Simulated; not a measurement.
## Elastic-constant calculation of CsH

CsH (2 atoms in the cell), computed with DFT, PBEsol, PAW with the program's default frozen-core files, scalar-relativistic; elastic constants from stresses of strained cells, no spin polarisation.

The structure derives from an entry of the Crystallography Open Database. It belongs to a series of runs on one base structure; here: elastic constants by PAW. Figures and captions count atoms from 1; the log counts them from 0 in places.

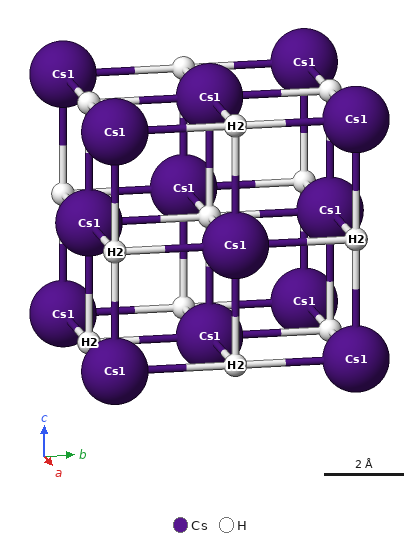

**Figure 1.** The structure (ball-and-stick view of the cell 4 times as large as that of the calculation, set on its symmetry axes, seen slightly off an axis; atoms are numbered from 1 in the order of the input).

### Input file
```yaml
crystal:
  lattice:
    - [3.12506072062, 3.12506072062, 0.0]
    - [-3.12506072062, 3.12506072062, 0.0]
    - [0.0, 3.12506072062, 3.12506072062]
  atoms:
    - { symbol: Cs, position: [0.0, 0.0, 0.0] }
    - { symbol: H, position: [0.5, 0.5, 0.0] }
kpoints:
  mp_grid: { grid: [6, 6, 6] }
scf:
  occupations: { method: fixed }
hamiltonian:
  xc: pbesol
  pseudopotentials: { kind: paw }
elastic:
  mode: relaxed_ion
  stencil: two_point
  amplitude: 0.005
```

Run on 1 thread of Arm Neoverse V2, 112 GiB of memory available, shared host.

Run as:
```bash
dft run input.yaml --threads 1 --pin off --max-ram 3072MiB --backend cpu --events-out ev --progress --plain --runs-dir out
```

### What the program printed
```
Engine: dft, aarch64-unknown-linux-gnu
Pseudopotentials: kind: paw
Pseudopotential: Cs, paw, valence charge 9, recommended cutoff 420 eV (normal), Cs.paw
Pseudopotential: H, paw, valence charge 1, recommended cutoff 420 eV (normal), H.paw
Functional definition: PBEsol
  exchange = pbesol_x
  correlation = pbesol_c
Crystal: 2 atoms, lattice volume = 61.039 Å³
Basis set: ecut = 420 eV, 1243 PW (Γ), exchange–correlation on 60×60×60 points (8 copies of the dense FFT grid, shifted against one another)
Bands: 9, of which v1, the nominal top of the filled ones, is band 5 counted from 1 (4 counted from 0)
Symmetry: 48 space group operations
Space group: Fm-3m (ITA 225), of the structure as read, at distance tolerance 3.9e-5 Å
k-points: 16 of 216
Non-local potential: Cs, projectors of the file, l = 0: 3, l = 1: 2, l = 2: 2, l = 3: 2
Non-local potential: H, projectors of the file, l = 0: 2, l = 1: 1
PAW form: soft (Blöchl's): semilocal exchange-correlation on the pseudo side does not see the compensation charge
PAW frozen core: Cs, regenerated for the run's functional, and the local potential with it (the file was generated under x = pbe(κ = 0.804, μ = 0.2195149727645171), c = pbe(β = 0.06672455060314922))
PAW one-centre angular grid: Cs, 194 points (default); XC on 64 Gauss nodes
PAW one-centre angular grid: H, 110 points (default); XC on 64 Gauss nodes
Initial density: superposition of atomic densities (neutral atoms: chi_scale 0, normalization atom), corrected by the library's trained network
Initial wavefunctions: pseudopotential atomic-orbital guess
Functional: x = pbesol(κ = 0.804, μ = 0.12345679012345678), c = pbesol(β = 0.046)
SCF iter   1: F=—  HF=-5601.803545 eV  |F-HF|=—  |Δ(HF+E_count)|=         —  Δρ=4.44e-3  dr2=1.21e-2  ethr=1.77e-3  ⟨swp⟩=4.1  Hψ=917  notcnv=0  defer=28
preconditioner: auto → none  [insulator: Δε(μ)=1.946 eV  Ē_g=11.425 eV  n_scr=14 (ndim 8)  ℏωp=13.4 eV  f_vac=0.014  ε∞_Penn≈2.4]
SCF iter   2: F=—  HF=-5601.799799 eV  |F-HF|=—  |Δ(HF+E_count)|=   3.75e-3  Δρ=1.05e-3  dr2=6.17e-4  ethr=1.21e-4  ⟨swp⟩=2.0  Hψ=309  notcnv=0  defer=28
SCF iter   3: F=—  HF=-5601.799704 eV  |F-HF|=—  |Δ(HF+E_count)|=   9.58e-5  Δρ=2.31e-4  dr2=2.34e-5  ethr=6.17e-6  ⟨swp⟩=2.0  Hψ=187  notcnv=0  defer=28
SCF iter   4: F=—  HF=-5601.799710 eV  |F-HF|=—  |Δ(HF+E_count)|=   6.69e-6  Δρ=5.83e-5  dr2=1.16e-6  ethr=2.34e-7  ⟨swp⟩=2.0  Hψ=210  notcnv=0  defer=23
SCF iter   5: F=—  HF=-5601.799711 eV  |F-HF|=—  |Δ(HF+E_count)|=   4.45e-7  Δρ=8.09e-6  dr2=3.42e-8  ethr=1.16e-8  ⟨swp⟩=2.1  Hψ=220  notcnv=0  defer=3
SCF iter   6: F=—  HF=-5601.799711 eV  |F-HF|=—  |Δ(HF+E_count)|=   1.42e-8  Δρ=7.74e-7  dr2=3.92e-10  ethr=3.42e-10  ⟨swp⟩=2.1  Hψ=207  notcnv=0  defer=3
SCF iter   7: F=—  HF=-5601.799711 eV  |F-HF|=—  |Δ(HF+E_count)|=  7.18e-10  Δρ=1.26e-7  dr2=9.49e-12  ethr=3.92e-12  ⟨swp⟩=2.0  Hψ=222  notcnv=0  defer=3
SCF iter   8: F=—  HF=-5601.799711 eV  |F-HF|=—  |Δ(HF+E_count)|=  4.55e-12  Δρ=2.80e-8  dr2=4.21e-13  ethr=9.49e-14 (applied; sched 1.00e-12)  ⟨swp⟩=2.4  Hψ=223  notcnv=0  defer=3
SCF iter   9: F=-5601.799711 eV  HF=-5601.799711 eV  |F-HF|=9.09e-13  |Δ(HF+E_count)|=  9.09e-13  Δρ=1.52e-9  dr2=1.09e-15  ethr=1.00e-12  ⟨swp⟩=6.6  Hψ=851  notcnv=0
SCF 1 converged in 9 iterations: F = -5601.799711 eV  dr2 = 1.09e-15
  greatest PAW one-centre occupation: 0.927 electrons in one spin orbital (limit 2), on the Cs atom at site 0 (counted from 0), in its partial waves of l = 0
Crystal: 2 atoms, lattice volume = 60.734 Å³
Symmetry: 16 space group operations
k-points: 30 of 216
Initial density: handed on by an earlier stage of this run
Initial wavefunctions: those handed on with the density
iter 1 solved again at ethr=6.09e-7 eV; its pass at ethr=3.10e-3 eV (dr2=6.09e-5 eV) is discarded
SCF iter   1: F=—  HF=-5601.799552 eV  |F-HF|=—  |Δ(HF+E_count)|=         —  Δρ=2.33e-4  dr2=5.60e-5  ethr=6.09e-7  ⟨swp⟩=2.0  Hψ=1950  notcnv=0  defer=60
preconditioner: auto → none  [insulator: Δε(μ)=2.061 eV  Ē_g=11.428 eV  n_scr=12 (ndim 8)  ℏωp=13.5 eV  f_vac=0.009  ε∞_Penn≈2.4]
SCF iter   2: F=—  HF=-5601.799534 eV  |F-HF|=—  |Δ(HF+E_count)|=   1.82e-5  Δρ=4.38e-5  dr2=1.47e-6  ethr=5.60e-7  ⟨swp⟩=2.0  Hψ=300  notcnv=0  defer=29
SCF iter   3: F=—  HF=-5601.799535 eV  |F-HF|=—  |Δ(HF+E_count)|=   7.26e-7  Δρ=2.11e-5  dr2=2.61e-7  ethr=1.47e-8  ⟨swp⟩=2.7  Hψ=394  notcnv=0  defer=6
SCF iter   4: F=—  HF=-5601.799535 eV  |F-HF|=—  |Δ(HF+E_count)|=   3.06e-7  Δρ=2.31e-6  dr2=4.94e-9  ethr=2.61e-9  ⟨swp⟩=2.1  Hψ=383  notcnv=0  defer=6
SCF iter   5: F=—  HF=-5601.799535 eV  |F-HF|=—  |Δ(HF+E_count)|=   2.58e-9  Δρ=4.09e-7  dr2=1.51e-10  ethr=4.94e-11  ⟨swp⟩=2.3  Hψ=416  notcnv=0  defer=6
SCF iter   6: F=—  HF=-5601.799535 eV  |F-HF|=—  |Δ(HF+E_count)|=  3.69e-10  Δρ=1.30e-7  dr2=1.75e-11  ethr=1.51e-12  ⟨swp⟩=2.0  Hψ=420  notcnv=0  defer=6
SCF iter   7: F=—  HF=-5601.799535 eV  |F-HF|=—  |Δ(HF+E_count)|=  9.09e-12  Δρ=2.43e-8  dr2=6.62e-13  ethr=1.75e-13 (applied; sched 1.00e-12)  ⟨swp⟩=2.8  Hψ=430  notcnv=0  defer=6
SCF iter   8: F=-5601.799535 eV  HF=-5601.799535 eV  |F-HF|=1.82e-12  |Δ(HF+E_count)|=  1.82e-12  Δρ=2.20e-9  dr2=3.52e-15  ethr=1.00e-12  ⟨swp⟩=4.7  Hψ=860  notcnv=0
SCF 2 converged in 8 iterations: F = -5601.799535 eV  dr2 = 3.52e-15
Crystal: 2 atoms, lattice volume = 61.344 Å³
iter 1 solved again at ethr=5.85e-10 eV; its pass at ethr=3.10e-3 eV (dr2=5.85e-8 eV) is discarded
SCF iter   1: F=—  HF=-5601.799582 eV  |F-HF|=—  |Δ(HF+E_count)|=         —  Δρ=4.41e-5  dr2=5.99e-8  ethr=5.85e-10  ⟨swp⟩=2.3  Hψ=1889  notcnv=0  defer=33
preconditioner: auto → none  [insulator: Δε(μ)=2.070 eV  Ē_g=11.417 eV  n_scr=14 (ndim 8)  ℏωp=13.4 eV  f_vac=0.011  ε∞_Penn≈2.4]
SCF iter   2: F=—  HF=-5601.799612 eV  |F-HF|=—  |Δ(HF+E_count)|=   2.99e-5  Δρ=2.19e-5  dr2=6.43e-9  ethr=5.85e-10  ⟨swp⟩=2.0  Hψ=384  notcnv=0  defer=33
SCF iter   3: F=—  HF=-5601.799621 eV  |F-HF|=—  |Δ(HF+E_count)|=   8.52e-6  Δρ=7.14e-6  dr2=6.81e-10  ethr=6.43e-11  ⟨swp⟩=2.1  Hψ=391  notcnv=0  defer=33
SCF iter   4: F=—  HF=-5601.799622 eV  |F-HF|=—  |Δ(HF+E_count)|=   1.01e-6  Δρ=1.23e-7  dr2=1.47e-12  ethr=6.81e-12  ⟨swp⟩=2.0  Hψ=390  notcnv=0  defer=33
SCF iter   5: F=-5601.799622 eV  HF=-5601.799622 eV  |F-HF|=9.09e-13  |Δ(HF+E_count)|=  2.57e-10  Δρ=1.52e-8  dr2=9.14e-14  ethr=1.00e-12  ⟨swp⟩=4.8  Hψ=870  notcnv=0
SCF 3 converged in 5 iterations: F = -5601.799622 eV  dr2 = 9.14e-14
Crystal: 2 atoms, lattice volume = 61.038 Å³
Symmetry: 8 space group operations
k-points: 46 of 216
iter 1 solved again at ethr=1.10e-7 eV; its pass at ethr=3.10e-3 eV (dr2=1.10e-5 eV) is discarded
SCF iter   1: F=—  HF=-5601.799675 eV  |F-HF|=—  |Δ(HF+E_count)|=         —  Δρ=4.45e-5  dr2=1.27e-6  ethr=1.10e-7  ⟨swp⟩=3.3  Hψ=3120  notcnv=0  defer=92
preconditioner: auto → none  [insulator: Δε(μ)=2.061 eV  Ē_g=11.423 eV  n_scr=14 (ndim 8)  ℏωp=13.4 eV  f_vac=0.011  ε∞_Penn≈2.4]
SCF iter   2: F=—  HF=-5601.799676 eV  |F-HF|=—  |Δ(HF+E_count)|=   8.84e-7  Δρ=2.35e-5  dr2=3.64e-7  ethr=1.27e-8  ⟨swp⟩=1.2  Hψ=431  notcnv=0  defer=45
SCF iter   3: F=—  HF=-5601.799677 eV  |F-HF|=—  |Δ(HF+E_count)|=   4.64e-7  Δρ=5.26e-7  dr2=1.10e-10  ethr=3.64e-9  ⟨swp⟩=2.3  Hψ=596  notcnv=0  defer=45
SCF iter   4: F=—  HF=-5601.799677 eV  |F-HF|=—  |Δ(HF+E_count)|=  4.51e-10  Δρ=1.72e-7  dr2=1.10e-11  ethr=1.10e-12  ⟨swp⟩=2.0  Hψ=647  notcnv=0  defer=45
SCF iter   5: F=—  HF=-5601.799677 eV  |F-HF|=—  |Δ(HF+E_count)|=  3.82e-11  Δρ=5.49e-8  dr2=2.62e-12  ethr=1.10e-13 (applied; sched 1.00e-12)  ⟨swp⟩=2.0  Hψ=607  notcnv=0  defer=45
SCF iter   6: F=-5601.799677 eV  HF=-5601.799677 eV  |F-HF|=0.00e0  |Δ(HF+E_count)|=  1.82e-12  Δρ=7.96e-9  dr2=5.67e-14  ethr=1.00e-12  ⟨swp⟩=3.0  Hψ=1626  notcnv=0
SCF 4 converged in 6 iterations: F = -5601.799677 eV  dr2 = 5.67e-14
iter 1 solved again at ethr=1.06e-10 eV; its pass at ethr=3.10e-3 eV (dr2=1.06e-8 eV) is discarded
SCF iter   1: F=—  HF=-5601.799664 eV  |F-HF|=—  |Δ(HF+E_count)|=         —  Δρ=2.74e-5  dr2=1.06e-8  ethr=1.06e-10  ⟨swp⟩=2.4  Hψ=2911  notcnv=0  defer=52
preconditioner: auto → none  [insulator: Δε(μ)=2.061 eV  Ē_g=11.424 eV  n_scr=14 (ndim 8)  ℏωp=13.4 eV  f_vac=0.011  ε∞_Penn≈2.4]
SCF iter   2: F=—  HF=-5601.799674 eV  |F-HF|=—  |Δ(HF+E_count)|=   9.64e-6  Δρ=1.37e-5  dr2=2.64e-9  ethr=1.06e-10  ⟨swp⟩=2.3  Hψ=583  notcnv=0  defer=52
SCF iter   3: F=—  HF=-5601.799677 eV  |F-HF|=—  |Δ(HF+E_count)|=   3.19e-6  Δρ=1.08e-7  dr2=4.54e-12  ethr=2.64e-11  ⟨swp⟩=2.0  Hψ=598  notcnv=0  defer=51
SCF iter   4: F=—  HF=-5601.799677 eV  |F-HF|=—  |Δ(HF+E_count)|=  5.73e-11  Δρ=4.14e-8  dr2=1.04e-12  ethr=1.00e-12  ⟨swp⟩=5.4  Hψ=1418  notcnv=0
SCF iter   5: F=-5601.799677 eV  HF=-5601.799677 eV  |F-HF|=1.82e-12  |Δ(HF+E_count)|=  6.37e-12  Δρ=5.67e-9  dr2=1.90e-14  ethr=1.00e-12  ⟨swp⟩=3.0  Hψ=1507  notcnv=0
SCF 5 converged in 5 iterations: F = -5601.799677 eV  dr2 = 1.90e-14
SCF converged after 9 iterations
Free energy (F): -5601.799711 eV
Harris-Foulkes:  -5601.799711 eV  (|F-HF|=9.09e-13)
Internal energy: -5601.799711 eV  (E = F + TS)
E sigma→0 (E₀):  -5601.799711 eV
Fermi energy:    3.720568 eV
--- Per-component energies (eV) ---
  E_band       = -56.584266
  E_kinetic    = 155.386591
  E_local      = -252.687098  (includes V_loc(G=0)·N_el)
  E_nonlocal   = 32.436419
  E_hartree    = 84.170497
  E_xc         = -181.667027
  E_vxc        = -137.831751  (∫ρ·V_xc dr)
  E_paw        = -4983.901177  (= ΣΔE_a)
  E_vpaw       = -22.228384  (= ΣTr[D̂ρ^β])
  E_aug_tail   = -0.001036  (compensation charges beyond the density's cutoff)
  E_ewald      = -455.681039
  E_core_change = 0.144160  (= ΣΔE_core)
  E_smearing   = -0.000000  (= −TS)
  E_closure    = -0.000000  (closes the sum)
  Σ components = -5601.799711   (vs F -5601.799711, Δ=0.00e0)
--- Forces (eV/Å), atoms counted from 1 ---
  atom   1  Cs     0.00000000     0.00000000     0.00000000
  atom   2  H     -0.00000000    -0.00000000     0.00000000
  max |Σ_I F_I| component: 1.11e-31 eV/Å
--- Stress (GPa, compression-positive) ---
        0.020807       0.000000       0.000000
       -0.000000       0.020807       0.000000
        0.000000       0.000000       0.020807
  P = ⅓ Tr σ = 0.0208 GPa (0.208 kbar)
--- Band table (eV; the first three rows and the last of 16) ---
  k-point 0: bands = ["-17.7545", "-4.1253", "-4.1253", "-4.1253", "1.8113", "8.8462", "8.8462", "8.8462", "9.7430"]
  k-point 1: bands = ["-17.7219", "-4.4043", "-4.2095", "-4.2095", "2.3367", "7.9830", "8.4077", "9.2416", "9.2416"]
  k-point 2: bands = ["-17.6563", "-4.8198", "-4.3717", "-4.3717", "2.6108", "7.0020", "8.2794", "10.4107", "10.4107"]
  k-point 15: bands = ["-17.6308", "-4.8817", "-4.6117", "-4.3861", "3.0543", "7.1046", "7.9833", "9.2121", "11.2368"]
--- Elastic constants: 2 strain directions × 2 members + reference (group order 48) ---
  dense FFT box of the reference and of every strained cell: 30×30×30
  strains applied: 11, 23; error gains: componentwise 1.00 (the most a stress slope's error grows in a printed constant), spectral 1.73 (1 for all six strains in a standard setting)
  C = ∂σ_k/∂η_j (tension-positive GPa; Voigt order 11 22 33 23 13 12):
        26.401      2.040      2.040      0.000      0.000     -0.000
         2.040     26.401      2.040      0.000      0.000     -0.000
         2.040      2.040     26.401      0.000      0.000     -0.000
        -0.000     -0.000     -0.000      5.370      0.000      0.000
        -0.000     -0.000      0.000     -0.000      5.370      0.000
         0.000     -0.000      0.000      0.000      0.000      5.370
  reference stress σ⁰ (GPa):     -0.021     -0.021     -0.021     -0.000     -0.000     -0.000
  C* (energy form; C + prestress term) asymmetry max|C*_kj − C*_jk| = 1.332e-15 GPa — a small one proves nothing (zero by symmetry where the batch's group is 432, −43m or m−3m); a large one is finite-difference/SCF noise where every solve meets its electron count
  moduli (Voigt/Reuss/Hill, GPa): K = 10.16/10.16/10.16   G = 8.09/6.92/7.51   E = 18.07   ν = 0.204
  mechanically stable: yes (min eigenvalue of sym C = 5.37 GPa)
  strain η (Voigt 11):  stress-route row diagonal C_11 = 26.40 GPa, energy-path curvature d²(F+E_count+ΔE)/dδ²/Ω₀ = 26.39 GPa
         δ    σ_11 (GPa)             F (eV)   n_scf  n_hpsi   n_pw
    -5.000e-3      -0.1567       -5601.7995348       8    5679   1243   relax 0 steps, max|allowed force component| 9.86e-32 eV/Å
     5.000e-3       0.1073       -5601.7996215       5    4460   1243   relax 0 steps, max|allowed force component| 9.86e-32 eV/Å
  strain η (Voigt 23):  stress-route row diagonal C_44 = 5.37 GPa, energy-path curvature d²(F+E_count+ΔE)/dδ²/Ω₀ = 5.38 GPa
         δ    σ_23 (GPa)             F (eV)   n_scf  n_hpsi   n_pw
    -5.000e-3      -0.0268       -5601.7996768       6    7825   1243   relax 0 steps, max|allowed force component| 2.77e-31 eV/Å
     5.000e-3       0.0268       -5601.7996768       5    7823   1243   relax 0 steps, max|allowed force component| 2.78e-31 eV/Å
```

### File elastic.tsv
```
# convention: tension-positive GPa; Voigt order 11 22 33 23 13 12; engineering shear strains; stresses and constants hold the Pulay correction, whose part of sigma0, of c and of each member's stress the lines and columns named pulay_correction_..._gpa give (of
# sigma0_gpa = -2.0807491591e-2 -2.0807491591e-2 -2.0807491591e-2 -5.7902779576e-18 -1.7370833873e-17 -1.4475694894e-18
# pulay_correction_sigma0_gpa = -2.5237498817e-2 -2.5237498817e-2 -2.5237498817e-2 2.8272841590e-21 -6.3613893577e-21 7.0682103975e-21
# c_energy_asymmetry_gpa = 1.3322676296e-15
# group_order = 48
# error_gain_componentwise = 1.0000000000e0	error_gain_spectral = 1.7320508076e0
# k_voigt_gpa = 1.0159971648e1	k_reuss_gpa = 1.0159971648e1	k_hill_gpa = 1.0159971648e1
# g_voigt_gpa = 8.0939580353e0	g_reuss_gpa = 6.9166405165e0	g_hill_gpa = 7.5052992759e0
# youngs_gpa = 1.8067099654e1	poisson = 2.0362286630e-1
# min_eigenvalue_gpa = 5.3696414332e0	stable = true
# k	c_k1_gpa	c_k2_gpa	c_k3_gpa	c_k4_gpa	c_k5_gpa	c_k6_gpa	c_energy_k1_gpa	c_energy_k2_gpa	c_energy_k3_gpa	c_energy_k4_gpa	c_energy_k5_gpa	c_energy_k6_gpa	pulay_correction_c_k1_gpa	pulay_correction_c_k2_gpa	pulay_correction_c_k3_gpa	pulay_correction_c_k4_gpa	pu
```

### Key numbers

- outcome: converged
- space group (tolerance 0.01 Å): Fm-3m (225)
- electrons treated: 10
- free energy: −5601.7997 eV
- Fermi energy: 3.721 eV
- gap on the k-point mesh: 2.06 eV
- pressure: 0.02 GPa
- largest force (length of the vector): under 0.001 eV/Å
- wall time: 5.9 s
- peak memory: 0.32 GiB
